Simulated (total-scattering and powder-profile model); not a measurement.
# Preferred orientation in the powder pattern of CuAu

CuAu (space group P4/mmm, No. 123); a = 2.811 Å and c = 3.685 Å. The lines were simulated for Cu Kα₁ and Kα₂ radiation, once for crystallites that point in all directions alike and once for a sample with a preferred orientation. Lines that stand closer than their width are drawn as one, and each pattern is scaled to its own strongest.

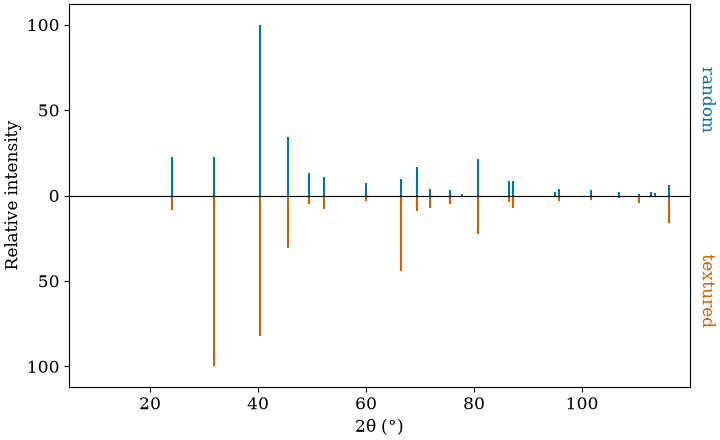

The clearest sign is the peak at 31.8°, (100): 22 % of the strongest in the random powder, 100 % in the textured one. The texture follows the March–Dollase function with parameter 0.5, under 1: crystallites lie mostly with (100) planes parallel to the sample's surface, as plates do, and reflections of planes near to them gain.
